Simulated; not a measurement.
**H2O (triplet): wave-function methods side by side at distance H1–H2 along a hydrogen transfer = 0.910 Å, cc-pVDZ**

Aim: climb from Hartree-Fock through coupled cluster and multireference methods for H2O (triplet) at one geometry and basis, and see what each rung misses.

The runs use an electronic-structure code, Gaussian basis; cc-pVDZ, core rule «outside noble gas», up to 1 orbitals frozen.

The runs, in order: UHF; CCSD(T) on ROHF; CCSD(T) on UHF; BCCD(T) on ROHF; CISD; CCSDT(Q) on ROHF; CCSDT(Q) on UHF; CCSDTQ on ROHF; CCSDTQ on UHF; CASSCF and MRCISD+Q, 4 electrons in 4 orbitals; CASSCF and NEVPT2, 4 electrons in 4 orbitals; CASSCF and MRCISD+Q, 8 electrons in 6 orbitals; CASSCF and NEVPT2, 8 electrons in 6 orbitals.

## 1. The geometry

The geometry derives from fragments relaxed apart (PBE0/def2-TZVP) and kept rigid, so it is no stationary point. A hydrogen atom is moved between rigid fragments.

3 atoms, charge 0, spin multiplicity 3.

Atoms are counted from 1 here; the program's logs count them from 0.

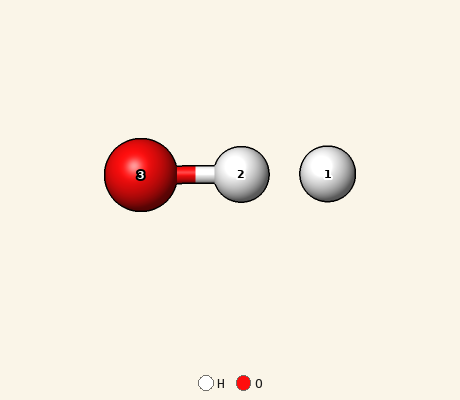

The geometry (hydrogen white, oxygen red); atoms are numbered from 1 in the order of the file.

In the tables R marks a restricted open-shell determinant and U an unrestricted one; 'pair' is the active space of 4 electrons in 4 orbitals; 'valence' is the active space of 8 electrons in 6 orbitals; energies count from the table's Hartree-Fock row.

## 2. UHF

Contents of in.yaml:

```yaml
crystal:
  periodic: [false, false, false]
  atoms:
    - {symbol: H, position_ang: [0.000000, 0.000000, -0.958667]}
    - {symbol: H, position_ang: [0.000000, 0.000000, -0.048667]}
    - {symbol: O, position_ang: [0.000000, 0.000000, 1.007333]}
basis:
  gaussian: {orbitals: cc-pVDZ}
magnetization: {spin_polarized: true, initial_magnetization: 2}
hamiltonian: {xc: hf}
output: {orbitals: {seedname: orbitals}}
```

Started as:

```console
$ dft run in.yaml --threads 1 --pin off --events-out ev --progress --plain --max-ram 3968MiB --backend cpu
```

The log of the run:

```text
Functional definition: HF
  name "HF"
  cite "Fock, Z. Phys. 61, 126 (1930) doi:10.1007/BF01340294"
  parent pbe
  exchange = exact_x
  correlation = 0
213 factors; integrals over basis functions are off by at most 1.3e-3 eV
mean field evaluation 1: about -2063.6388 eV, gradient 9.5e0 eV
mean field evaluation 2: about -2063.6393 eV, gradient 9.5e0 eV
mean field evaluation 4: about -2064.2908 eV, gradient 1.5e0 eV
mean field evaluation 8: about -2064.3172 eV, gradient 3.1e-3 eV
mean field evaluation 16: about -2062.2347 eV, gradient 1.7e-1 eV
mean field -2064.31717822 eV, -75.8622570552 hartree, gradient 2.0e-5 eV, S^2 2.032424; 0 other end points of the search recorded, 0 dependent functions left out
reference -2064.31717822 eV, -75.8622570552 hartree; 6, 4 occupied and 18, 20 virtual orbitals, 213 factors
Total energy: -2064.31717822 eV, -75.8622570552 hartree
```

It took 0.13 s on 1 thread of AMD EPYC 7R13, shared host.

From the report: ⟨S²⟩ of the determinant 2.032 (pure triplet: 2.00).

## 3. CCSD(T) on ROHF

in.yaml, as its differences from that of step 2:

```diff
@@ -8,4 +8,4 @@
   gaussian: {orbitals: cc-pVDZ}
-magnetization: {spin_polarized: true, initial_magnetization: 2}
-hamiltonian: {xc: hf}
-output: {orbitals: {seedname: orbitals}}
+magnetization: {spin_polarized: false, initial_magnetization: 2}
+correlation: {method: ccsd_t, electrons: outside_noble_gas}
+output: {forces: true}
```

The command is unchanged.

The log of the run:

```text
Functional definition: HF
  name "HF"
  cite "Fock, Z. Phys. 61, 126 (1930) doi:10.1007/BF01340294"
  parent pbe
  exchange = exact_x
  correlation = 0
213 factors; integrals over basis functions are off by at most 1.3e-3 eV
mean field evaluation 1: about -2063.4635 eV, gradient 1.0e1 eV
mean field evaluation 2: about -2063.4640 eV, gradient 1.0e1 eV
mean field evaluation 4: about -2063.9104 eV, gradient 2.0e0 eV
mean field evaluation 8: about -2063.9312 eV, gradient 1.4e-1 eV
mean field evaluation 16: about -2063.9226 eV, gradient 5.6e-1 eV
mean field evaluation 32: about -2063.9318 eV, gradient 1.4e-6 eV
mean field evaluation 64: about -2063.9318 eV, gradient 5.0e-3 eV
mean field evaluation 96: about -2063.9317 eV, gradient 4.7e-2 eV
mean field -2063.93176084 eV, -75.8480932278 hartree, gradient 4.0e-6 eV, S^2 2.000000; 5 other end points of the search recorded, 0 dependent functions left out
mean field evaluation 128: about -2064.1965 eV, gradient 3.3e0 eV
determinant -2063.93176084 eV, -75.8480932278 hartree, with singles and doubles -2069.05773393 eV, -76.0364692644 hartree
determinant -2062.06226554 eV, -75.7793905426 hartree, with singles and doubles -2066.56403213 eV, -75.9448274134 hartree
1 core orbitals not correlated: weight in the atoms' cores, before any rotation towards them, 1.000 or more for the frozen orbitals, at most 0.000 for the correlated occupied ones
reference -2063.93176084 eV, -75.8480932278 hartree; 5, 3 occupied and 18, 20 virtual orbitals, 213 factors
second order -4.46526416 eV of doubles, -0.20472143 eV of singles
cycle   1  -5.12589646 eV  change    7.7e-5 eV  update   2.5e-4
cycle   2  -5.12584765 eV  change    4.9e-5 eV  update   1.3e-4
cycle   3  -5.12578965 eV  change    5.8e-5 eV  update   4.1e-5
cycle   4  -5.12577582 eV  change    1.4e-5 eV  update   1.8e-5
cycle   5  -5.12579918 eV  change   -2.3e-5 eV  update   5.5e-6
cycle   6  -5.12580744 eV  change   -8.3e-6 eV  update   2.2e-6
perturbative correction -0.07005145 eV, -0.0025743432 hartree
the calculation of the forces begins
Total energy: -2069.12761973 eV, -76.0390375199 hartree
Atom 0 at     0.000000     0.000000    -0.958667 Å, force    -0.000000     0.000000    -1.898797 eV/Å
Atom 1 at     0.000000     0.000000    -0.048667 Å, force    -0.000000    -0.000000     0.078101 eV/Å
Atom 2 at     0.000000     0.000000     1.007333 Å, force    -0.000000     0.000000     1.820696 eV/Å
Dipole moment:     0.000000    -0.000000    -0.233205 e Å
```

It took 0.73 s on 1 thread of AMD EPYC 7R13, shared host.

From the report: correlation -5.1959 eV; T1 0.025; largest double amplitude 0.06.

## 4. CCSD(T) on UHF

in.yaml, as its differences from that of step 3:

```diff
@@ -8,3 +8,3 @@
   gaussian: {orbitals: cc-pVDZ}
-magnetization: {spin_polarized: false, initial_magnetization: 2}
+magnetization: {spin_polarized: true, initial_magnetization: 2}
 correlation: {method: ccsd_t, electrons: outside_noble_gas}
```

Same command.

The log of the run:

```text
Functional definition: HF
  name "HF"
  cite "Fock, Z. Phys. 61, 126 (1930) doi:10.1007/BF01340294"
  parent pbe
  exchange = exact_x
  correlation = 0
213 factors; integrals over basis functions are off by at most 1.3e-3 eV
mean field evaluation 1: about -2063.6388 eV, gradient 9.5e0 eV
mean field evaluation 2: about -2063.6393 eV, gradient 9.5e0 eV
mean field evaluation 4: about -2064.2908 eV, gradient 1.5e0 eV
mean field evaluation 8: about -2064.3172 eV, gradient 3.1e-3 eV
mean field evaluation 16: about -2064.3152 eV, gradient 2.1e-1 eV
mean field evaluation 32: about -2062.2347 eV, gradient 2.0e-6 eV
mean field evaluation 64: about -2062.2346 eV, gradient 4.6e-2 eV
mean field evaluation 96: about -2064.3111 eV, gradient 4.7e-1 eV
mean field -2064.31717822 eV, -75.8622570552 hartree, gradient 2.1e-6 eV, S^2 2.032424; 5 other end points of the search recorded, 0 dependent functions left out
determinant -2064.31717822 eV, -75.8622570552 hartree, with singles and doubles -2069.06677563 eV, -76.0368015407 hartree
determinant -2062.23467177 eV, -75.7857263547 hartree, with singles and doubles -2066.56689363 eV, -75.9449325715 hartree
1 core orbitals not correlated: weight in the atoms' cores, before any rotation towards them, 1.000 or more for the frozen orbitals, at most 0.000 for the correlated occupied ones
reference -2064.31717822 eV, -75.8622570552 hartree; 5, 3 occupied and 18, 20 virtual orbitals, 213 factors
second order -4.21522934 eV of doubles, -0.00000000 eV of singles
cycle   1  -4.74971140 eV  change   -1.1e-4 eV  update   1.8e-4
cycle   2  -4.74978760 eV  change   -7.6e-5 eV  update   1.0e-4
cycle   3  -4.74977659 eV  change    1.1e-5 eV  update   2.7e-5
cycle   4  -4.74977250 eV  change    4.1e-6 eV  update   1.1e-5
cycle   5  -4.74978548 eV  change   -1.3e-5 eV  update   2.6e-6
cycle   6  -4.74978862 eV  change   -3.1e-6 eV  update   9.5e-7
perturbative correction -0.06285765 eV, -0.0023099762 hartree
the calculation of the forces begins
Total energy: -2069.12982450 eV, -76.0391185437 hartree
Atom 0 at     0.000000     0.000000    -0.958667 Å, force    -0.000000    -0.000000    -1.900320 eV/Å
Atom 1 at     0.000000     0.000000    -0.048667 Å, force    -0.000000     0.000000     0.074583 eV/Å
Atom 2 at     0.000000     0.000000     1.007333 Å, force    -0.000000    -0.000000     1.825737 eV/Å
Dipole moment:     0.000000     0.000000    -0.233033 e Å
```

Run time: 0.73 s. Hardware: 1 thread of AMD EPYC 7R13, shared host.

From the report: ⟨S²⟩ of the determinant 2.032 (pure triplet: 2.00); correlation -4.8126 eV; T1 0.013; largest double amplitude 0.06.

## 5. BCCD(T) on ROHF

in.yaml, as its differences from that of step 4:

```diff
@@ -8,4 +8,3 @@
   gaussian: {orbitals: cc-pVDZ}
-magnetization: {spin_polarized: true, initial_magnetization: 2}
-correlation: {method: ccsd_t, electrons: outside_noble_gas}
-output: {forces: true}
+magnetization: {spin_polarized: false, initial_magnetization: 2}
+correlation: {method: bccd_t, electrons: outside_noble_gas}
```

Same command.

The log of the run:

```text
Functional definition: HF
  name "HF"
  cite "Fock, Z. Phys. 61, 126 (1930) doi:10.1007/BF01340294"
  parent pbe
  exchange = exact_x
  correlation = 0
213 factors; integrals over basis functions are off by at most 1.3e-3 eV
mean field evaluation 1: about -2063.4635 eV, gradient 1.0e1 eV
mean field evaluation 2: about -2063.4640 eV, gradient 1.0e1 eV
mean field evaluation 4: about -2063.9104 eV, gradient 2.0e0 eV
mean field evaluation 8: about -2063.9312 eV, gradient 1.4e-1 eV
mean field evaluation 16: about -2063.9226 eV, gradient 5.6e-1 eV
mean field evaluation 32: about -2063.9318 eV, gradient 1.4e-6 eV
mean field evaluation 64: about -2063.9318 eV, gradient 5.0e-3 eV
mean field evaluation 96: about -2063.9317 eV, gradient 4.7e-2 eV
mean field -2063.93176084 eV, -75.8480932278 hartree, gradient 4.0e-6 eV, S^2 2.000000; 5 other end points of the search recorded, 0 dependent functions left out
mean field evaluation 128: about -2064.1965 eV, gradient 3.3e0 eV
determinant -2063.93176084 eV, -75.8480932278 hartree, with singles and doubles -2069.05773393 eV, -76.0364692644 hartree
determinant -2062.06226554 eV, -75.7793905426 hartree, with singles and doubles -2066.56403213 eV, -75.9448274134 hartree
1 core orbitals not correlated: weight in the atoms' cores, before any rotation towards them, 1.000 or more for the frozen orbitals, at most 0.000 for the correlated occupied ones
reference -2063.93176084 eV, -75.8480932278 hartree; 5, 3 occupied and 18, 20 virtual orbitals, 213 factors
second order -4.46526416 eV of doubles, -0.20472143 eV of singles
cycle   1  -5.13298801 eV  change   -7.0e-3 eV  update   6.6e-3
cycle   2  -5.13074119 eV  change    2.2e-3 eV  update   2.7e-3
cycle   3  -5.12865893 eV  change    2.1e-3 eV  update   1.5e-3
cycle   4  -5.12835183 eV  change    3.1e-4 eV  update   5.3e-4
cycle   5  -5.12854471 eV  change   -1.9e-4 eV  update   2.1e-4
cycle   6  -5.12858285 eV  change   -3.8e-5 eV  update   7.5e-5
cycle   7  -5.12860324 eV  change   -2.0e-5 eV  update   2.0e-5
cycle   8  -5.12861099 eV  change   -7.7e-6 eV  update   5.0e-6
cycle   9  -5.12861247 eV  change   -1.5e-6 eV  update   1.4e-6
perturbative correction -0.06804824 eV, -0.0025007266 hartree
Total energy: -2069.12842155 eV, -76.0390669863 hartree
```

Wall time 0.7 s (1 thread of AMD EPYC 7R13, shared host).

From the report: correlation -5.1967 eV; largest double amplitude 0.06.

## 6. CISD

in.yaml, as its differences from that of step 5:

```diff
@@ -9,2 +9,2 @@
 magnetization: {spin_polarized: false, initial_magnetization: 2}
-correlation: {method: bccd_t, electrons: outside_noble_gas}
+correlation: {active_space: {ras: {orbitals: [3, 2, 18], electrons: 8, max_holes: 2, max_particles: 2}, fixed_orbitals: true}}
```

Launched as before.

The log of the run:

```text
Functional definition: HF
  name "HF"
  cite "Fock, Z. Phys. 61, 126 (1930) doi:10.1007/BF01340294"
  parent pbe
  exchange = exact_x
  correlation = 0
213 factors; integrals over basis functions are off by at most 1.3e-3 eV
mean field evaluation 1: about -2063.4635 eV, gradient 1.0e1 eV
mean field evaluation 2: about -2063.4640 eV, gradient 1.0e1 eV
mean field evaluation 4: about -2063.9104 eV, gradient 2.0e0 eV
mean field evaluation 8: about -2063.9312 eV, gradient 1.4e-1 eV
mean field evaluation 16: about -2062.0623 eV, gradient 3.0e-2 eV
mean field evaluation 32: about -2063.5139 eV, gradient 8.8e0 eV
mean field -2063.93176084 eV, -75.8480932278 hartree, gradient 4.0e-6 eV, S^2 2.000000; 5 other end points of the search recorded, 0 dependent functions left out
reference -2063.93176084 eV, -75.8480932278 hartree; 6, 4 occupied and 18, 20 virtual orbitals, 213 factors
state -2068.89745540 eV, -76.0305791368 hartree
Total energy: -2068.89745540 eV, -76.0305791368 hartree
```

Run time: 0.54 s. Hardware: 1 thread of AMD EPYC 7R13, shared host.

From the report: 7,214 determinants.

## 7. CCSDT(Q) on ROHF

in.yaml, as its differences from that of step 6:

```diff
@@ -9,2 +9,2 @@
 magnetization: {spin_polarized: false, initial_magnetization: 2}
-correlation: {active_space: {ras: {orbitals: [3, 2, 18], electrons: 8, max_holes: 2, max_particles: 2}, fixed_orbitals: true}}
+correlation: {method: ccsdt_q, electrons: outside_noble_gas}
```

Same command.

The log of the run:

```text
Functional definition: HF
  name "HF"
  cite "Fock, Z. Phys. 61, 126 (1930) doi:10.1007/BF01340294"
  parent pbe
  exchange = exact_x
  correlation = 0
356 factors; integrals over basis functions are off by at most 1.0e-7 eV
mean field evaluation 1: about -2063.4635 eV, gradient 1.0e1 eV
mean field evaluation 2: about -2063.4640 eV, gradient 1.0e1 eV
mean field evaluation 4: about -2063.9104 eV, gradient 2.0e0 eV
mean field evaluation 8: about -2063.9312 eV, gradient 1.4e-1 eV
mean field evaluation 16: about -2063.9226 eV, gradient 5.6e-1 eV
mean field evaluation 32: about -2063.9318 eV, gradient 1.4e-6 eV
mean field evaluation 64: about -2063.9318 eV, gradient 5.0e-3 eV
mean field evaluation 96: about -2063.9317 eV, gradient 4.7e-2 eV
mean field -2063.93177379 eV, -75.8480937037 hartree, gradient 4.0e-6 eV, S^2 2.000000; 5 other end points of the search recorded, 0 dependent functions left out
mean field evaluation 128: about -2064.1965 eV, gradient 3.3e0 eV
determinant -2063.93177379 eV, -75.8480937037 hartree, with singles and doubles -2069.05774624 eV, -76.0364697165 hartree
determinant -2062.06228125 eV, -75.7793911198 hartree, with singles and doubles -2066.56405189 eV, -75.9448281395 hartree
1 core orbitals not correlated: weight in the atoms' cores, before any rotation towards them, 1.000 or more for the frozen orbitals, at most 0.000 for the correlated occupied ones
reference -2063.93177379 eV, -75.8480937037 hartree; 5, 3 occupied and 18, 20 virtual orbitals, 356 factors
second order -4.46527866 eV of doubles, -0.20472156 eV of singles
cycle   1  -4.97488976 eV  change   -3.0e-1 eV  update   4.4e-2
cycle   2  -5.15689335 eV  change   -1.8e-1 eV  update   1.9e-2
cycle   3  -5.21289227 eV  change   -5.6e-2 eV  update   1.2e-2
cycle   4  -5.20182653 eV  change    1.1e-2 eV  update   5.3e-3
cycle   5  -5.20388812 eV  change   -2.1e-3 eV  update   1.9e-3
cycle   6  -5.20481891 eV  change   -9.3e-4 eV  update   5.5e-4
cycle   7  -5.20469145 eV  change    1.3e-4 eV  update   2.0e-4
cycle   8  -5.20466000 eV  change    3.1e-5 eV  update   7.3e-5
cycle   9  -5.20464388 eV  change    1.6e-5 eV  update   3.1e-5
cycle  10  -5.20461955 eV  change    2.4e-5 eV  update   1.3e-5
cycle  11  -5.20462929 eV  change   -9.7e-6 eV  update   5.3e-6
cycle  12  -5.20463077 eV  change   -1.5e-6 eV  update   2.2e-6
cycle  13  -5.20463191 eV  change   -1.1e-6 eV  update   1.0e-6
cycle  14  -5.20463217 eV  change   -2.6e-7 eV  update   3.4e-7
perturbative correction -0.00783980 eV, -0.0002881073 hartree
Total energy: -2069.14424576 eV, -76.0396485155 hartree
```

Run time: 3.4 s. Hardware: 1 thread of AMD EPYC 7R13, shared host.

From the report: correlation -5.2125 eV; T1 0.025; largest double amplitude 0.06.

## 8. CCSDT(Q) on UHF

in.yaml, as its differences from that of step 7:

```diff
@@ -8,3 +8,3 @@
   gaussian: {orbitals: cc-pVDZ}
-magnetization: {spin_polarized: false, initial_magnetization: 2}
+magnetization: {spin_polarized: true, initial_magnetization: 2}
 correlation: {method: ccsdt_q, electrons: outside_noble_gas}
```

Launched as before.

The log of the run:

```text
Functional definition: HF
  name "HF"
  cite "Fock, Z. Phys. 61, 126 (1930) doi:10.1007/BF01340294"
  parent pbe
  exchange = exact_x
  correlation = 0
356 factors; integrals over basis functions are off by at most 1.0e-7 eV
mean field evaluation 1: about -2063.6388 eV, gradient 9.5e0 eV
mean field evaluation 2: about -2063.6394 eV, gradient 9.5e0 eV
mean field evaluation 4: about -2064.2908 eV, gradient 1.5e0 eV
mean field evaluation 8: about -2064.3172 eV, gradient 3.1e-3 eV
mean field evaluation 16: about -2064.3152 eV, gradient 2.1e-1 eV
mean field evaluation 32: about -2062.2347 eV, gradient 2.0e-6 eV
mean field evaluation 64: about -2062.2346 eV, gradient 4.6e-2 eV
mean field evaluation 96: about -2064.3111 eV, gradient 4.7e-1 eV
mean field -2064.31719108 eV, -75.8622575278 hartree, gradient 2.1e-6 eV, S^2 2.032424; 5 other end points of the search recorded, 0 dependent functions left out
determinant -2064.31719108 eV, -75.8622575278 hartree, with singles and doubles -2069.06678785 eV, -76.0368019898 hartree
determinant -2062.23468816 eV, -75.7857269569 hartree, with singles and doubles -2066.56691328 eV, -75.9449332936 hartree
1 core orbitals not correlated: weight in the atoms' cores, before any rotation towards them, 1.000 or more for the frozen orbitals, at most 0.000 for the correlated occupied ones
reference -2064.31719108 eV, -75.8622575278 hartree; 5, 3 occupied and 18, 20 virtual orbitals, 356 factors
second order -4.21524193 eV of doubles, -0.00000000 eV of singles
cycle   1  -4.57427649 eV  change   -3.6e-1 eV  update   4.4e-2
cycle   2  -4.78052887 eV  change   -2.1e-1 eV  update   1.9e-2
cycle   3  -4.82403315 eV  change   -4.4e-2 eV  update   9.1e-3
cycle   4  -4.82009640 eV  change    3.9e-3 eV  update   3.0e-3
cycle   5  -4.82001934 eV  change    7.7e-5 eV  update   1.0e-3
cycle   6  -4.82049743 eV  change   -4.8e-4 eV  update   4.1e-4
cycle   7  -4.82069443 eV  change   -2.0e-4 eV  update   1.8e-4
cycle   8  -4.82073820 eV  change   -4.4e-5 eV  update   7.4e-5
cycle   9  -4.82074208 eV  change   -3.9e-6 eV  update   2.9e-5
cycle  10  -4.82073077 eV  change    1.1e-5 eV  update   1.1e-5
cycle  11  -4.82073490 eV  change   -4.1e-6 eV  update   3.9e-6
cycle  12  -4.82073582 eV  change   -9.2e-7 eV  update   1.3e-6
cycle  13  -4.82073671 eV  change   -8.9e-7 eV  update   5.3e-7
cycle  14  -4.82073713 eV  change   -4.2e-7 eV  update   2.3e-7
perturbative correction -0.00719474 eV, -0.0002644020 hartree
Total energy: -2069.14512295 eV, -76.0396807516 hartree
```

Run time: 3.1 s. Hardware: 1 thread of AMD EPYC 7R13, shared host.

From the report: ⟨S²⟩ of the determinant 2.032 (pure triplet: 2.00); correlation -4.8279 eV; T1 0.013; largest double amplitude 0.06.

## 9. CCSDTQ on ROHF

in.yaml, as its differences from that of step 8:

```diff
@@ -8,3 +8,3 @@
   gaussian: {orbitals: cc-pVDZ}
-magnetization: {spin_polarized: true, initial_magnetization: 2}
-correlation: {method: ccsdt_q, electrons: outside_noble_gas}
+magnetization: {spin_polarized: false, initial_magnetization: 2}
+correlation: {method: ccsdtq, electrons: outside_noble_gas}
```

Started as:

```console
$ dft run in.yaml --threads 2 --pin off --events-out ev --progress --plain --max-ram 23808MiB --backend cuda --devices 0, --max-vram 18GiB
```

The log of the run:

```text
Functional definition: HF
  name "HF"
  cite "Fock, Z. Phys. 61, 126 (1930) doi:10.1007/BF01340294"
  parent pbe
  exchange = exact_x
  correlation = 0
356 factors; integrals over basis functions are off by at most 1.0e-7 eV
mean field evaluation 1: about -2063.4635 eV, gradient 1.0e1 eV
mean field evaluation 2: about -2063.4640 eV, gradient 1.0e1 eV
mean field evaluation 4: about -2063.9104 eV, gradient 2.0e0 eV
mean field evaluation 8: about -2063.9312 eV, gradient 1.4e-1 eV
mean field evaluation 16: about -2063.9226 eV, gradient 5.6e-1 eV
mean field evaluation 32: about -2063.9318 eV, gradient 1.4e-6 eV
mean field evaluation 64: about -2063.9318 eV, gradient 5.0e-3 eV
mean field evaluation 96: about -2063.9317 eV, gradient 4.7e-2 eV
mean field -2063.93177379 eV, -75.8480937037 hartree, gradient 4.0e-6 eV, S^2 2.000000; 5 other end points of the search recorded, 0 dependent functions left out
mean field evaluation 128: about -2064.1965 eV, gradient 3.3e0 eV
determinant -2063.93177379 eV, -75.8480937037 hartree, with singles and doubles -2069.05774605 eV, -76.0364697096 hartree
determinant -2062.06228125 eV, -75.7793911198 hartree, with singles and doubles -2066.56405156 eV, -75.9448281273 hartree
1 core orbitals not correlated: weight in the atoms' cores, before any rotation towards them, 1.000 or more for the frozen orbitals, at most 0.000 for the correlated occupied ones
reference -2063.93177379 eV, -75.8480937037 hartree; 5, 3 occupied and 18, 20 virtual orbitals, 356 factors
second order -4.46527866 eV of doubles, -0.20472156 eV of singles
cycle   1  -4.97489079 eV  change   -3.0e-1 eV  update   4.4e-2
cycle   2  -5.16699477 eV  change   -1.9e-1 eV  update   2.0e-2
cycle   3  -5.22163586 eV  change   -5.5e-2 eV  update   1.3e-2
cycle   4  -5.20862815 eV  change    1.3e-2 eV  update   5.3e-3
cycle   5  -5.21215200 eV  change   -3.5e-3 eV  update   2.2e-3
cycle   6  -5.21317733 eV  change   -1.0e-3 eV  update   6.7e-4
cycle   7  -5.21275556 eV  change    4.2e-4 eV  update   2.9e-4
cycle   8  -5.21271655 eV  change    3.9e-5 eV  update   9.9e-5
cycle   9  -5.21273047 eV  change   -1.4e-5 eV  update   4.6e-5
cycle  10  -5.21270972 eV  change    2.1e-5 eV  update   1.7e-5
cycle  11  -5.21271462 eV  change   -4.9e-6 eV  update   7.9e-6
cycle  12  -5.21271664 eV  change   -2.0e-6 eV  update   4.1e-6
cycle  13  -5.21271625 eV  change    3.9e-7 eV  update   1.6e-6
cycle  14  -5.21271712 eV  change   -8.8e-7 eV  update   8.7e-7
cycle  15  -5.21271759 eV  change   -4.7e-7 eV  update   4.1e-7
Total energy: -2069.14449138 eV, -76.0396575418 hartree
```

Wall time 7 s (1 × H100 (card shared with other runs) with 2 threads of AMD EPYC 7R13, shared host); peak host memory 0.83 GiB.

From the report: correlation -5.2127 eV; T1 0.025; largest double amplitude 0.06.

(Continued in part 2 of 2.)
